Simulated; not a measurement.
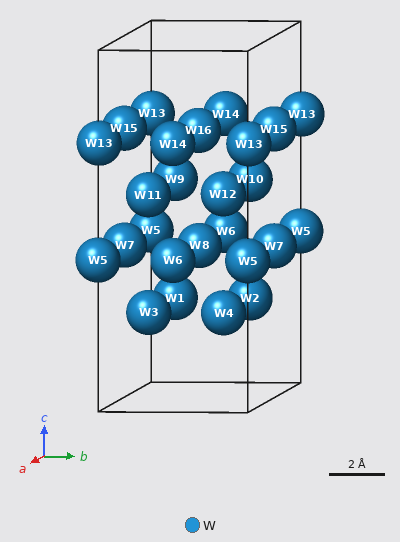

Figure 1. The input geometry (spheres-only view of the cell of the calculation, with the vacuum cut short, seen slightly off an axis; atoms are numbered from 1 in the order of the input). An atom can appear more than once, as a periodic image.

W: single-point calculation (part 1 of 2)

- system: W (slab, 16 atoms in the cell)
- method: DFT PBE+D3(BJ), scalar-relativistic, plane waves, PAW, no spin polarisation

The structure derives from an entry of the Crystallography Open Database. It belongs to a series of runs on one base structure; here: the slab alone at its places under the adsorbate. Figures and captions count atoms from 1; the log counts them from 0 in places.

Input file:
```yaml
crystal:
  lattice:
    - [5.5332095, 0.0, 0.0]
    - [-1.84440316, 5.21675996, 0.0]
    - [0.0, 0.0, 26.1834115028]
  atoms:
    - { symbol: W, position: [0.25, 0.25, 0.3246330219] }
    - { symbol: W, position: [0.25, 0.75, 0.3246330219] }
    - { symbol: W, position: [0.75, 0.25, 0.3246330219] }
    - { symbol: W, position: [0.75, 0.75, 0.3246330219] }
    - { symbol: W, position: [0.0, 0.0, 0.4109060956] }
    - { symbol: W, position: [0.0, 0.5, 0.4109060956] }
    - { symbol: W, position: [0.5, 0.0, 0.4109060956] }
    - { symbol: W, position: [0.5, 0.5, 0.4109060956] }
    - { symbol: W, position: [0.2517969823, 0.2505059153, 0.496640172] }
    - { symbol: W, position: [0.2495893948, 0.7504119834, 0.496007488] }
    - { symbol: W, position: [0.7517132067, 0.248286302, 0.4949029445] }
    - { symbol: W, position: [0.749496016, 0.7482026659, 0.4966400043] }
    - { symbol: W, position: [-0.0055616467, 0.0055596667, 0.5797204773] }
    - { symbol: W, position: [0.0011988536, 0.4990989311, 0.5799492056] }
    - { symbol: W, position: [0.5008906595, -0.0012102035, 0.5799499623] }
    - { symbol: W, position: [0.5041996209, 0.4958081048, 0.5773917238] }
basis:
  ecutwfc: 600.0
  fft_grid_basis: typed
kpoints:
  mp_grid: { grid: [5, 5, 1] }
hamiltonian:
  xc: pbe
  dispersion: d3bj
  pseudopotentials: { kind: paw }
scf:
  occupations: { method: gaussian, width: 0.1 }
output:
  forces: true
  eigenvalues: true
  write_density: true
  volumetric_format: npy
efield:
  axis: 3
  dipole_correction: true
  ramp_width: 0.04
```

Launch command:
```bash
dft run input.yaml --threads 4 --pin off --max-ram 8847MiB --backend cpu --events-out ev --progress --plain --runs-dir out
```

Output:
```
Warning: the atoms were moved onto the symmetric positions of the space group found under crystal.symmetry.tolerance 1.0e-5 (fractional; no operation is sought that the atoms, as they stand in a round, miss by more than twice it, and no atom is moved by as much as it), and the run uses the moved positions. Before a round's move an operation carried an atom to 6.72e-5 Å from where it should land, the largest such distance. Atom 13 (counting from 0) moved farthest, by 3.62e-5 Å; the longest move in fractions of the cell, of whichever atom, is 0.77 of the tolerance, in 1 round. To run the atoms as typed, lower crystal.symmetry.tolerance until the operations that they miss are no longer found, or set crystal.symmetry.detect: false (a key that needs symmetry detection or time reversal refuses this as the deck is read). The positions used, in the order of the run's atom list: position: [0.24999999999999994, 0.25, 0.3246330219]; position: [0.24999999999999994, 0.75, 0.3246330219]; position: [0.7499999999999999, 0.25, 0.3246330219]; position: [0.7499999999999999, 0.75, 0.3246330219]; position: [-5.965822454101488e-17, 2.168404344971009e-19, 0.4109060956]; position: [-5.965822454101488e-17, 0.5, 0.4109060956]; position: [0.49999999999999994, 2.168404344971009e-19, 0.4109060956]; position: [0.49999999999999994, 0.5, 0.4109060956]; position: [0.2517971582, 0.25050494965, 0.49664008815]; position: [0.2495887056999999, 0.7504112943000001, 0.496007488]; position: [0.7517134523499999, 0.24828654765000002, 0.4949029445]; position: [0.74949505035, 0.7482028418, 0.49664008815]; position: [-0.005560656700000026, 0.005560656700000017, 0.5797204773]; position: [0.0012045285499999437, 0.4991041358, 0.57994958395]; position: [0.5008958642, -0.001204528550000021, 0.57994958395]; position: [0.5041957580499999, 0.49580424195, 0.5773917238]; The lattice was moved too: crystal.lattice keeps the space group found at crystal.symmetry.tolerance 1.0e-5 only nearly: the operation that it misses by the most changes a squared length by the fraction 4.36e-9. The run uses the lattice that is a stretch of the typed one, with no rotation, onto the one that keeps every operation to a double's rounding (on a very oblique basis the stretch itself rounds by more); the deck's lattice vector that moved farthest moved by 6.04e-9 Å. To run the lattice as typed, set crystal.symmetry.tolerance under 4.36e-9, the least fraction by which an operation that the lattice misses changes a squared length (the same key also sets how far an atom may lie from its image, so lowering it can lose operations that the atoms keep only within it), or set crystal.symmetry.detect: false, as for the atoms. crystal.lattice made exact, in Å and degrees: [[5.533209505692309, 2.012534927526769e-9, 0.0], [-1.84440316, 5.216759953962395, 0.0], [0.0, 0.0, 26.1834115028]]. Pasted over the deck's crystal.lattice, beside positions in fractional coordinates, it runs the same cell (given as lengths and angles, that cell in the form's own orientation, a rigid turn of the misfit's size from the one run here, for which a checkpoint.post_process_only pass over this run's state can be refused: where this run relaxes nothing, give such a pass this deck's own crystal.lattice, as typed; behind a relaxation, as crystal.lattice, the state's own cell, identity.cell in its checkpoint.json), and a matrix so pasted ends this notice, except on a very skew basis of the lattice, where the rounding of the pasted numbers themselves can read as a misfit: the cell is then moved again, and that move is told again. The lattice as run is in this notice's lattice.as_run_ang field (Run.prep()["deck_notices"] in Python, the deck_notice line of an events file, deck_notices of dft run --dry-run=json, or deck_notices in record.json in the deck's checkpoint.write directory).
Engine: dft, aarch64-unknown-linux-gnu
Pseudopotentials: kind: paw
Pseudopotential: W, paw, valence charge 14, recommended cutoff 420 eV (normal), W.paw
Functional definition: PBE
  parameter kappa = 0.804
  parameter beta = 0.06672455060314922
  exchange = pbe_x(kappa = kappa, mu = beta*pi^2/3)
  correlation = pbe_c(beta = beta)
Crystal: 16 atoms, lattice volume = 755.795 Å³
Basis set: ecut = 600 eV, 25155 PW (Γ), exchange–correlation on 90×90×432 points (8 copies of the dense FFT grid, shifted against one another)
Bands: 135, of which v1, the nominal top of the filled ones, is band 112 counted from 1 (111 counted from 0)
Symmetry: 2 space group operations
Space group: Cm (ITA 8), of the structure as read, at distance tolerance 9.1e-5 Å
k-points: 9 of 25 (time reversal used)
Non-local potential: W, projectors of the file, l = 0: 3, l = 1: 2, l = 2: 2, l = 3: 1
PAW form: soft (Blöchl's): semilocal exchange-correlation on the pseudo side does not see the compensation charge
PAW one-centre angular grid: W, 590 points (default); XC on 64 Gauss nodes
Initial density: superposition of atomic densities (neutral atoms: chi_scale 0, normalization atom), corrected by the library's trained network
Initial wavefunctions: pseudopotential atomic-orbital guess
Functional: x = pbe(κ = 0.804, μ = 0.2195149727645171), c = pbe(β = 0.06672455060314922)
SCF iter   1: F=—  HF=-166153.181464 eV  |F-HF|=—  |Δ(HF+E_count)|=         —  Δρ=8.48e-3  dr2=5.57e0  ethr=1.77e-3  p=0.013 e·Å  D=3.10e-3 V/Å  ΔV_dip=-0.08 eV  dr2_dipole=3.27e-4  V_vac-E_F(+/−)=5.00/5.08 eV  ⟨swp⟩=10.0  Hψ=6261  notcnv=0
efield: sawtooth ramp at fractional position 0.9323 (placed from the atoms, in the widest stretch of the axis that holds none; the zero of the levels goes with the place), width 0.0400; the density the first Hamiltonian is built on has a dipole p = 0.013 e·Å; the dipole correction subtracts the counter field D = 3.10e-3 V/Å, which shifts the + side's vacuum level by -0.08 eV against the − side's; the planar-averaged density in the ramp window peaks in size at 2.0e-6 e/Å³
preconditioner: auto → LDOS  [metal: Δε(μ)=0.017 eV  Ē_g=4.492 eV  σ=0.100 eV  W_gap=0.09  n_scr=126 (ndim 8)  ℏωp=13.2 eV  f_vac=0.585  D(μ)=15.59/eV (n_scr^D=90)  β→1.0]
SCF iter   2: F=—  HF=-166152.936392 eV  |F-HF|=—  |Δ(HF+E_count)|=   2.45e-1  Δρ=2.65e-3  dr2=1.23e-1  ethr=1.77e-3  p=0.021 e·Å  D=5.03e-3 V/Å  ΔV_dip=-0.13 eV  dr2_dipole=1.82e-2  V_vac-E_F(+/−)=4.84/4.98 eV  ⟨swp⟩=2.2  Hψ=1469  notcnv=0  defer=81
SCF iter   3: F=—  HF=-166152.931783 eV  |F-HF|=—  |Δ(HF+E_count)|=   4.61e-3  Δρ=6.70e-4  dr2=1.26e-2  ethr=5.50e-5  p=0.016 e·Å  D=3.93e-3 V/Å  ΔV_dip=-0.10 eV  dr2_dipole=2.93e-6  V_vac-E_F(+/−)=4.84/4.94 eV  ⟨swp⟩=2.7  Hψ=1641  notcnv=0  defer=120
SCF iter   4: F=—  HF=-166152.931227 eV  |F-HF|=—  |Δ(HF+E_count)|=   5.56e-4  Δρ=2.51e-4  dr2=1.37e-3  ethr=5.62e-6  p=0.017 e·Å  D=3.98e-3 V/Å  ΔV_dip=-0.10 eV  dr2_dipole=8.91e-5  V_vac-E_F(+/−)=4.83/4.94 eV  ⟨swp⟩=2.9  Hψ=1710  notcnv=0  defer=120
SCF iter   5: F=—  HF=-166152.931078 eV  |F-HF|=—  |Δ(HF+E_count)|=   1.48e-4  Δρ=5.58e-5  dr2=6.49e-5  ethr=6.11e-7  p=0.016 e·Å  D=3.89e-3 V/Å  ΔV_dip=-0.10 eV  dr2_dipole=1.59e-5  V_vac-E_F(+/−)=4.83/4.93 eV  ⟨swp⟩=2.8  Hψ=1691  notcnv=0  defer=120
SCF iter   6: F=—  HF=-166152.931201 eV  |F-HF|=—  |Δ(HF+E_count)|=   1.23e-4  Δρ=2.60e-5  dr2=1.42e-5  ethr=2.90e-8  p=0.016 e·Å  D=3.81e-3 V/Å  ΔV_dip=-0.10 eV  dr2_dipole=2.55e-8  V_vac-E_F(+/−)=4.83/4.93 eV  ⟨swp⟩=2.7  Hψ=1982  notcnv=0  defer=89
SCF iter   7: F=—  HF=-166152.931201 eV  |F-HF|=—  |Δ(HF+E_count)|=   5.80e-7  Δρ=6.42e-6  dr2=1.37e-6  ethr=6.33e-9  p=0.016 e·Å  D=3.79e-3 V/Å  ΔV_dip=-0.10 eV  dr2_dipole=8.02e-11  V_vac-E_F(+/−)=4.83/4.93 eV  ⟨swp⟩=2.1  Hψ=1514  notcnv=0  defer=89
SCF iter   8: F=—  HF=-166152.931201 eV  |F-HF|=—  |Δ(HF+E_count)|=   2.53e-7  Δρ=3.81e-6  dr2=2.31e-7  ethr=6.11e-10  p=0.016 e·Å  D=3.76e-3 V/Å  ΔV_dip=-0.10 eV  dr2_dipole=1.39e-9  V_vac-E_F(+/−)=4.83/4.93 eV  ⟨swp⟩=3.0  Hψ=1652  notcnv=0  defer=89
SCF iter   9: F=-166152.931201 eV  HF=-166152.931201 eV  |F-HF|=2.04e-9  |Δ(HF+E_count)|=   1.30e-8  Δρ=1.11e-6  dr2=2.18e-8  ethr=4.46e-11  p=0.016 e·Å  D=3.75e-3 V/Å  ΔV_dip=-0.10 eV  dr2_dipole=6.04e-11  V_vac-E_F(+/−)=4.83/4.93 eV  ⟨swp⟩=16.6  Hψ=6337  notcnv=0
SCF 1 converged in 9 iterations: F = -166152.931201 eV  dr2 = 2.18e-8
  greatest PAW one-centre occupation: 1.000 electrons in one spin orbital (limit 2), on the W atom at site 1 (counted from 0), in its partial waves of l = 0
SCF converged after 9 iterations
Free energy (F): -166152.931201 eV
Harris-Foulkes:  -166152.931201 eV  (|F-HF|=2.04e-9)
Internal energy: -166152.859754 eV  (E = F + TS)
E sigma→0 (E₀):  -166152.895478 eV
Entropy (-TS):   -0.071447 eV (-4.465 meV/atom)
Fermi energy:    4.438601 eV
Dipole field:    D = 0.003758 V/Å  (p = 0.015697 e·Å, saw-weighted, corrected)
Work function:   Φ+ = 4.8291 eV   Φ− = 4.9275 eV
Levels:          The Fermi level and band energies are counted from a zero that moves with the ramp; work functions are not
--- Per-component energies (eV) ---
  E_band       = -5338.053389
  E_kinetic    = 7156.364307
  E_local      = -314768.014183  (includes V_loc(G=0)·N_el)
  E_nonlocal   = 16.382433
  E_hartree    = 154022.736245
  E_xc         = -4248.708514
  E_vxc        = -3791.067607  (∫ρ·V_xc dr)
  E_paw        = -136998.301105  (= ΣΔE_a)
  E_vpaw       = -1997.189595  (= ΣTr[D̂ρ^β])
  E_aug_tail   = -0.000366  (compensation charges beyond the density's cutoff)
  E_efield     = 0.000029  (sawtooth field / dipole correction)
  E_vefield    = -0.009168  (∫n·V_field dr)
  E_ewald      = 128674.477556
  E_disp       = -7.796157  (pairwise vdW)
  E_smearing   = -0.071447  (= −TS)
  E_closure    = 0.000000  (closes the sum)
  Σ components = -166152.931201   (vs F -166152.931201, Δ=0.00e0)
```

Timing: the PBE+D3(BJ) single point behind this (16 atoms in its input) took 39 s (wall time) on 4 threads of Arm Neoverse V2, with a peak memory of 3.4 GiB. The host was shared with other jobs. The program was a development build.
